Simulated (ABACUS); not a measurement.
**Band-structure run of Ru**

- system: Ru (P6₃/mmc, 2 atoms in the cell)
- method: Kohn-Sham DFT of a periodic cell, AM05, GBRV ultrasoft 1.5 PBEsol, no spin polarisation (ABACUS 3.10.1)

The structure derives from an entry of the Crystallography Open Database. It belongs to a series of runs on one base structure; here: bands on the converged density.

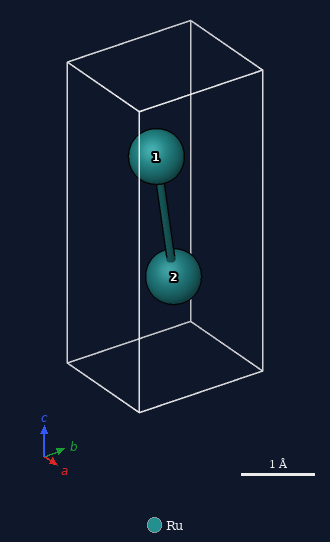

Fig. 1: The structure as given in the input (ball-and-stick view of the cell of the calculation, seen slightly off an axis; atoms are numbered from 1 in the order of the input).

Input:
```
INPUT_PARAMETERS
suffix              Ru
calculation         nscf
basis_type          pw
pseudo_dir          ./
symmetry            -1
dft_functional      GGA_X_AM05+GGA_C_AM05
ecutwfc             40.0
pseudo_rcut         10
nspin               1
nbands              26
ks_solver           dav
smearing_method     fd
smearing_sigma      0.00367493
scf_thr             1e-08
scf_nmax            100
mixing_type         broyden
mixing_beta         0.7
ecutrho             320.0
init_chg            file
pw_diag_thr         1e-07
out_band            1
kpar                4
```

File STRU:
```
ATOMIC_SPECIES
Ru 101.0700 ru_pbesol_v1.2.uspp.F.UPF

LATTICE_CONSTANT
1.8897261246

LATTICE_VECTORS
2.7058000000 0.0000000000 0.0000000000
-1.3529000000 2.3432915376 0.0000000000
0.0000000000 0.0000000000 4.2819000000

ATOMIC_POSITIONS
Direct

Ru
0.0
2
0.6666666667 0.3333333333 0.7500000000 1 1 1
0.3333333333 0.6666666667 0.2500000000 1 1 1
```

File KPT:
```
K_POINTS
12
Line
0.00000000 0.00000000 0.00000000 10 // G
0.50000000 0.00000000 0.00000000 10 // M
0.33333333 0.33333333 0.00000000 10 // K
0.00000000 0.00000000 0.00000000 10 // G
0.00000000 0.00000000 0.50000000 10 // A
0.50000000 0.00000000 0.50000000 10 // L
0.33333333 0.33333333 0.50000000 10 // H
0.00000000 0.00000000 0.50000000 1 // A
0.50000000 0.00000000 0.50000000 10 // L
0.50000000 0.00000000 0.00000000 1 // M
0.33333333 0.33333333 0.00000000 10 // K
0.33333333 0.33333333 0.50000000 1 // H
```

Run as:
```bash
OMP_NUM_THREADS=1 mpirun -np 4 abacus > log
```

Log:
```
ABACUS v3.10.1

               Atomic-orbital Based Ab-initio Computation at UStc

 ------------------------------------------------------------------------------------

 READING GENERAL INFORMATION
                           global_out_dir = OUT.Ru/
                           global_in_card = INPUT
                               pseudo_dir = ./
                              orbital_dir =
                                    DSIZE = 4
                                    GSIZE = 1

 READING UNITCELL INFORMATION
                                    ntype = 1
                  lattice constant (Bohr) = 1.88973
              lattice constant (Angstrom) = 1

 READING ATOM TYPE 1
                               atom label = Ru
                      L=0, number of zeta = 1
                      L=1, number of zeta = 1
                      L=2, number of zeta = 1
             number of atom for this type = 2

                        TOTAL ATOM NUMBER = 2
DIRECT COORDINATES
    atom                   x                   y                   z     mag                  vx                  vy                  vz
taud_Ru1            0.6666666667        0.3333333333        0.7500000000  0.0000        0.0000000000        0.0000000000        0.0000000000
taud_Ru2            0.3333333333        0.6666666667        0.2500000000  0.0000        0.0000000000        0.0000000000        0.0000000000

                          Volume (Bohr^3) = 183.213
                             Volume (A^3) = 27.1493

 Lattice vectors: (Cartesian coordinate: in unit of a_0)
              +2.7058                  +0                  +0
              -1.3529            +2.34329                  +0
                   +0                  +0             +4.2819
 Reciprocal vectors: (Cartesian coordinate: in unit of 2 pi/a_0)
            +0.369576           +0.213375                  -0
                   -0            +0.42675                  -0
                   +0                  -0           +0.233541
 The esolver type has been set to : ksdft_pw

                PAO radial cut off (Bohr) = 10

 Read in pseudopotential file is ru_pbesol_v1.2.uspp.F.UPF
                     pseudopotential type = US
          exchange-correlation functional = PBEsol
                 nonlocal core correction = 1
                        valence electrons = 16
                                     lmax = 2
                           number of zeta = 5
                     number of projectors = 6
                           L of projector = 0
                           L of projector = 0
                           L of projector = 1
                           L of projector = 1
                           L of projector = 2
                           L of projector = 2
 XC functional updated to : GGA_X_AM05+GGA_C_AM05
          exchange-correlation functional = GGA_X_AM05+GGA_C_AM05
     initial pseudo atomic orbital number = 26

 SETUP THE ELECTRONS NUMBER
            electron number of element Ru = 16
      total electron number of element Ru = 32
            AUTOSET number of electrons:  = 32
                           occupied bands = 16
                                   NBANDS = 26
                                   NLOCAL = 18

%%%%%%%%%%%%%%%%%%%%%%%%%%%%%%%%%%%%%%%%%%%%%%%%%%%%%%%%%%%%%%%%%%%%%%%%%%%%%%%%%%%%%%%%%%%%%%%%%%%%%%%%%%
 Warning: the number of valence electrons in pseudopotential > 8 for Ru: [Kr] 4d7 5s1
 Pseudopotentials with additional electrons can yield (more) accurate outcomes, but may be less efficient.
 If you're confident that your chosen pseudopotential is appropriate, you can safely ignore this warning.
%%%%%%%%%%%%%%%%%%%%%%%%%%%%%%%%%%%%%%%%%%%%%%%%%%%%%%%%%%%%%%%%%%%%%%%%%%%%%%%%%%%%%%%%%%%%%%%%%%%%%%%%%%

 SETUP THE PLANE WAVE BASIS
 energy cutoff for charge/potential (unit:Ry) = 160
            fft grid for charge/potential = [ 24, 24, 36 ]
                        fft grid division = [ 1, 1, 1 ]
        big fft grid for charge/potential = [ 30, 30, 48 ]
                                     nbxx = 43200
                                     nrxx = 20736

 SETUP PLANE WAVES FOR CHARGE/POTENTIAL
                    number of plane waves = 6279
                         number of sticks = 295

 PARALLEL PW FOR CHARGE/POTENTIAL
     PROC   COLUMNS(POT)             PW
        1            295           6279
 --------------- sum -------------------
        1            295           6279
                            number of |g| = 364
                                  max |g| = 14.4572
                                  min |g| = 0

 energy cutoff for dense charge/potential (unit:Ry) = 320
      fft grid for dense charge/potential = [ 30, 30, 48 ]
                                     nrxx = 43200

 SETUP PLANE WAVES FOR dense CHARGE/POTENTIAL
                    number of plane waves = 17789
                         number of sticks = 583

 PARALLEL PW FOR dense CHARGE/POTENTIAL
     PROC   COLUMNS(POT)             PW
        1            583          17789
 --------------- sum -------------------
        1            583          17789
                            number of |g| = 909
                                  max |g| = 28.9191
                                  min |g| = 0

----------- Double Check Mixing Parameters Begin ------------
mixing_type: broyden
mixing_beta: 0.7
mixing_gg0: 1
mixing_gg0_min: 0.1
mixing_ndim: 8
----------- Double Check Mixing Parameters End ------------

 SETUP K-POINTS
                                    nspin = 1
                                   nkstot = 93
K-POINTS DIRECT COORDINATES
 KPOINTS    DIRECT_X    DIRECT_Y    DIRECT_Z  WEIGHT
       1  0.00000000  0.00000000  0.00000000  1.0000
       2  0.05000000  0.00000000  0.00000000  1.0000
       3  0.10000000  0.00000000  0.00000000  1.0000
       4  0.15000000  0.00000000  0.00000000  1.0000
       5  0.20000000  0.00000000  0.00000000  1.0000
       6  0.25000000  0.00000000  0.00000000  1.0000
       7  0.30000000  0.00000000  0.00000000  1.0000
       8  0.35000000  0.00000000  0.00000000  1.0000
       9  0.40000000  0.00000000  0.00000000  1.0000
      10  0.45000000  0.00000000  0.00000000  1.0000
      11  0.50000000  0.00000000  0.00000000  1.0000
      12  0.48333333  0.03333333  0.00000000  1.0000
      13  0.46666667  0.06666667  0.00000000  1.0000
      14  0.45000000  0.10000000  0.00000000  1.0000
      15  0.43333333  0.13333333  0.00000000  1.0000
      16  0.41666666  0.16666666  0.00000000  1.0000
      17  0.40000000  0.20000000  0.00000000  1.0000
      18  0.38333333  0.23333333  0.00000000  1.0000
      19  0.36666666  0.26666666  0.00000000  1.0000
      20  0.35000000  0.30000000  0.00000000  1.0000
      21  0.33333333  0.33333333  0.00000000  1.0000
      22  0.30000000  0.30000000  0.00000000  1.0000
      23  0.26666666  0.26666666  0.00000000  1.0000
      24  0.23333333  0.23333333  0.00000000  1.0000
      25  0.20000000  0.20000000  0.00000000  1.0000
      26  0.16666666  0.16666666  0.00000000  1.0000
      27  0.13333333  0.13333333  0.00000000  1.0000
      28  0.10000000  0.10000000  0.00000000  1.0000
      29  0.06666667  0.06666667  0.00000000  1.0000
      30  0.03333333  0.03333333  0.00000000  1.0000
[... 63 further k points ...]

           k-point number in this process = 24
       minimum distributed K point number = 23

[... K-POINTS CARTESIAN COORDINATES: 24 rows ...]

[... K-POINTS DIRECT COORDINATES: 24 rows ...]

 SETUP PLANE WAVES FOR WAVE FUNCTIONS
     energy cutoff for wavefunc (unit:Ry) = 40
              fft grid for wave functions = [ 24, 24, 36 ]
                    number of plane waves = 1117
                         number of sticks = 91

 PARALLEL PW FOR WAVE FUNCTIONS
     PROC   COLUMNS(POT)             PW
        1             91           1117
 --------------- sum -------------------
        1             91           1117

 SETUP NONLOCAL PSEUDOPOTENTIALS IN PLANE WAVE BASIS
 Ru non-local projectors:
 projector 1 L=0
 projector 2 L=0
 projector 3 L=1
 projector 4 L=1
 projector 5 L=2
 projector 6 L=2
      TOTAL NUMBER OF NONLOCAL PROJECTORS = 36

 Init Non-Local PseudoPotential table :
 Init Non-Local-Pseudopotential done.

                                     npwx = 793

 Make real space PAO into reciprocal space.
       max mesh points in Pseudopotential = 787
     dq(describe PAO in reciprocal space) = 0.01
                                    max q = 763

 number of pseudo atomic orbitals for Ru is 5
WARNING: norm of atomic wavefunction # 4 of atomic type Ru is 0.999993, renormalized
WARNING: norm of atomic wavefunction # 5 of atomic type Ru is 0.999669, renormalized

 -------------------------------------------
 NONSELF-CONSISTENT
 -------------------------------------------
                                 init_chg = file
 try to read charge from file
 Read in the charge density: OUT.Ru//Ru-CHARGE-DENSITY.restart

 PW ALGORITHM --------------- ION=   1  ELEC=   1--------------------------------
 k(1/93) Iter steps (avg)=10 threshold=1e-07
 k(2/93) Iter steps (avg)=13 threshold=1e-07
 k(3/93) Iter steps (avg)=14 threshold=1e-07
 k(4/93) Iter steps (avg)=13 threshold=1e-07
 k(5/93) Iter steps (avg)=11 threshold=1e-07
 k(6/93) Iter steps (avg)=11 threshold=1e-07
 k(7/93) Iter steps (avg)=11 threshold=1e-07
 k(8/93) Iter steps (avg)=9 threshold=1e-07
 k(9/93) Iter steps (avg)=9 threshold=1e-07
 k(10/93) Iter steps (avg)=9 threshold=1e-07
 k(11/93) Iter steps (avg)=9 threshold=1e-07
 k(12/93) Iter steps (avg)=9 threshold=1e-07
 k(13/93) Iter steps (avg)=9 threshold=1e-07
 k(14/93) Iter steps (avg)=9 threshold=1e-07
 k(15/93) Iter steps (avg)=9 threshold=1e-07
 k(16/93) Iter steps (avg)=9 threshold=1e-07
 k(17/93) Iter steps (avg)=8 threshold=1e-07
 k(18/93) Iter steps (avg)=8 threshold=1e-07
 k(19/93) Iter steps (avg)=8 threshold=1e-07
 k(20/93) Iter steps (avg)=9 threshold=1e-07
 k(21/93) Iter steps (avg)=8 threshold=1e-07
 k(22/93) Iter steps (avg)=9 threshold=1e-07
 k(23/93) Iter steps (avg)=10 threshold=1e-07
 k(24/93) Iter steps (avg)=9 threshold=1e-07
[... levels at 24 k points of this process ...]

 Density error is 0.00000000000
                          Error Threshold = 1.00000000000e-07
----------------------------------------------------------
     Energy           Rydberg                 eV
----------------------------------------------------------
 E_KohnSham     -388.3096573133      -5283.2239278887
 E_KS(sigma->0) -388.3091743692      -5283.2173570969
 E_Harris       -388.3096573133      -5283.2239278887
 E_band         -7.5533295897        -102.7683212919
 E_one_elec     -65.0392580486       -884.9045031533
 E_Hartree      56.0237954084        762.2428411407
 E_xc           -51.3088158958       -698.0922538160
 E_Ewald        -327.9844128891      -4462.4568704765
 E_entropy(-TS) -0.0009658882        -0.0131415836
 E_descf        0.0000000000         0.0000000000
 E_exx          0.0000000000         0.0000000000
 E_Fermi        1.7608075612         23.9570159137
----------------------------------------------------------

 charge density convergence is achieved
 final etot is -5283.2239279 eV
 EFERMI = 23.957015914 eV

 STATE ENERGY(eV) AND OCCUPATIONS    NSPIN == 1
 1/24 kpoint (Cartesian) = 0.0000 0.0000 0.0000 (773 pws)
       1       -49.4441      0.0215054
       2       -49.2384      0.0215054
       3       -19.9475      0.0215054
       4       -19.0244      0.0215054
       5       -19.0244      0.0215054
       6       -18.8532      0.0215054
       7       -18.8532      0.0215054
       8       -18.7930      0.0215054
       9        15.5369      0.0215054
      10        17.3698      0.0215054
      11        21.0061      0.0215054
      12        21.0061      0.0215054
      13        21.1967      0.0215054
      14        21.6932      0.0215054
      15        21.6932      0.0215054
      16        22.2394      0.0215054
      17        22.2394      0.0215054
      18        24.8185    7.08123e-10
      19        24.8230    6.47298e-10
      20        24.8230    6.47295e-10
      21        33.8893    1.15307e-88
      22        38.3467        0.00000
      23        41.5046        0.00000
      24        46.2539        0.00000
      25        46.2539        0.00000
      26        46.3600        0.00000

 2/24 kpoint (Cartesian) = 0.018479 0.010669 0.0000 (775 pws)
       1       -49.4404      0.0215054
       2       -49.2369      0.0215054
       3       -19.9388      0.0215054
       4       -19.0429      0.0215054
       5       -19.0307      0.0215054
       6       -18.8725      0.0215054
       7       -18.8557      0.0215054
       8       -18.7970      0.0215054
       9        15.6302      0.0215054
      10        17.4420      0.0215054
      11        20.7972      0.0215054
      12        21.0819      0.0215054
      13        21.3822      0.0215054
      14        21.6505      0.0215054
      15        21.7630      0.0215054
      16        22.1488      0.0215054
      17        22.1805      0.0215054
      18        23.8101      0.0204229
      19        24.8600    3.08479e-10
      20        25.9551    9.48609e-20
      21        33.8754    1.52232e-88
      22        38.5101        0.00000
      23        40.9668        0.00000
      24        41.6426        0.00000
      25        45.4194        0.00000
      26        45.6739        0.00000

 3/24 kpoint (Cartesian) = 0.036958 0.021338 0.0000 (767 pws)
       1       -49.4296      0.0215054
       2       -49.2328      0.0215054
       3       -19.9133      0.0215054
       4       -19.0965      0.0215054
       5       -19.0486      0.0215054
       6       -18.9278      0.0215054
       7       -18.8632      0.0215054
       8       -18.8089      0.0215054
       9        15.9018      0.0215054
      10        17.6439      0.0215054
      11        20.4872      0.0215054
      12        21.3062      0.0215054
      13        21.5043      0.0215054
      14        21.6790      0.0215054
      15        21.8182      0.0215054
      16        21.9692      0.0215054
      17        22.0203      0.0215054
      18        23.0352      0.0215054
      19        24.9568    4.44770e-11
      20        27.1644    2.97496e-30
      21        33.8310    3.70239e-88
      22        38.9465        0.00000
      23        41.2615        0.00000
      24        41.9861        0.00000
      25        44.0474        0.00000
      26        44.5591        0.00000

 4/24 kpoint (Cartesian) = 0.055436 0.032006 0.0000 (769 pws)
       1       -49.4126      0.0215054
       2       -49.2265      0.0215054
       3       -19.8721      0.0215054
       4       -19.1800      0.0215054
       5       -19.0759      0.0215054
       6       -19.0128      0.0215054
       7       -18.8754      0.0215054
       8       -18.8289      0.0215054
       9        16.3256      0.0215054
      10        17.9236      0.0215054
      11        20.1783      0.0215054
      12        21.1996      0.0215054
      13        21.3534      0.0215054
      14        21.6699      0.0215054
      15        21.7951      0.0215054
      16        22.0026      0.0215054
      17        22.3020      0.0215054
      18        22.5810      0.0215054
      19        25.0831    3.56050e-12
      20        28.4214    3.59447e-41
      21        33.7529    1.76332e-87
      22        39.3926        0.00000
      23        41.5637        0.00000
      24        42.1449        0.00000
      25        42.9137        0.00000
      26        43.3566        0.00000

 5/24 kpoint (Cartesian) = 0.073915 0.042675 0.0000 (777 pws)
       1       -49.3906      0.0215054
       2       -49.2191      0.0215054
       3       -19.8174      0.0215054
       4       -19.2852      0.0215054
       5       -19.1180      0.0215054
       6       -19.1094      0.0215054
       7       -18.8915      0.0215054
       8       -18.8569      0.0215054
       9        16.8486      0.0215054
      10        18.1707      0.0215054
      11        19.9698      0.0215054
      12        20.4727      0.0215054
      13        21.2247      0.0215054
      14        21.5417      0.0215054
      15        22.1565      0.0215054
      16        22.3019      0.0215054
      17        22.4267      0.0215054
      18        22.7445      0.0215054
      19        25.2115    2.72808e-13
      20        29.7032    2.64161e-52
      21        33.6477    1.44630e-86
      22        39.0614        0.00000
      23        41.1376        0.00000
      24        42.0346        0.00000
      25        42.1985        0.00000
      26        42.6981        0.00000

 6/24 kpoint (Cartesian) = 0.092394 0.053344 0.0000 (789 pws)
       1       -49.3653      0.0215054
       2       -49.2117      0.0215054
       3       -19.7520      0.0215054
       4       -19.4019      0.0215054
       5       -19.2320      0.0215054
       6       -19.1456      0.0215054
       7       -18.9100      0.0215054
       8       -18.8927      0.0215054
       9        17.3745      0.0215054
      10        18.2405      0.0215054
      11        19.7853      0.0215054
      12        19.9958      0.0215054
      13        21.2088      0.0215054
      14        21.2894      0.0215054
      15        22.0820      0.0215054
      16        22.7396      0.0215054
      17        22.9802      0.0215054
      18        23.2712      0.0215054
      19        25.3252    2.80908e-14
      20        30.9849    1.94671e-63
      21        33.5339    1.40903e-85
      22        37.7447        0.00000
      23        40.2393        0.00000
      24        40.7200        0.00000
      25        42.8316        0.00000
      26        42.9735        0.00000

[... levels at 18 further k points ...]

 --------------------------------------------
 !FINAL_ETOT_IS -5283.223927888714 eV
 --------------------------------------------

 Output bands in file: OUT.Ru/BANDS_1.dat
```

Standard output:
```
ABACUS v3.10.1

               Atomic-orbital Based Ab-initio Computation at UStc
Local thread limit: 64

 dft_functional readin is: GGA_X_AM05+GGA_C_AM05
 dft_functional in pseudopot file is: PBEsol
 Please make sure this is what you need

%%%%%%%%%%%%%%%%%%%%%%%%%%%%%%%%%%%%%%%%%%%%%%%%%%%%%%%%%%%%%%%%%%%%%%%%%%%%%%%%%%%%%%%%%%%%%%%%%%%%%%%%%
 Warning: the number of valence electrons in pseudopotential > 8 for Ru: [Kr] 4d7 5s1
 Pseudopotentials with additional electrons can yield (more) accurate outcomes, but may be less efficient.
 If you're confident that your chosen pseudopotential is appropriate, you can safely ignore this warning.
%%%%%%%%%%%%%%%%%%%%%%%%%%%%%%%%%%%%%%%%%%%%%%%%%%%%%%%%%%%%%%%%%%%%%%%%%%%%%%%%%%%%%%%%%%%%%%%%%%%%%%%%%

 UNIFORM GRID DIM        : 24 * 24 * 36
 UNIFORM GRID DIM(BIG)   : 30 * 30 * 48
 UNIFORM GRID DIM(DENSE) : 30 * 30 * 48
func,idGGA_X_AM05 120
func,idGGA_C_AM05 135
 ---------------------------------------------------------
 ---------------------------------------------------------
 SPIN    KPOINTS         PROCESSORS  THREADS
 1       93              4           4
 ---------------------------------------------------------
 Use plane wave basis
 ---------------------------------------------------------
 ELEMENT NATOM       XC
 Ru      2
 ---------------------------------------------------------
 Initial plane wave basis and FFT box
 ---------------------------------------------------------
 -------------------------------------------
 NONSELF-CONSISTENT :
 -------------------------------------------
 START CHARGE      : file
 ITER       ETOT/eV          EDIFF/eV         DRHO     TIME/s
 DA1     -5.28322393e+03   0.00000000e+00   0.0000e+00   1.94
```

Results in brief:

- outcome: converged
- space group (tolerance 0.01 Å): P6₃/mmc (194)
- electrons treated: 32
- Fermi energy of the self-consistent step: 23.719 eV
- hardware: 4 threads of Intel Xeon @ 2.90GHz (Ice Lake), 16 GiB of memory available, shared host
- wall time: 2.9 s (CPU time 11 s)
- peak memory: 0.48 GiB
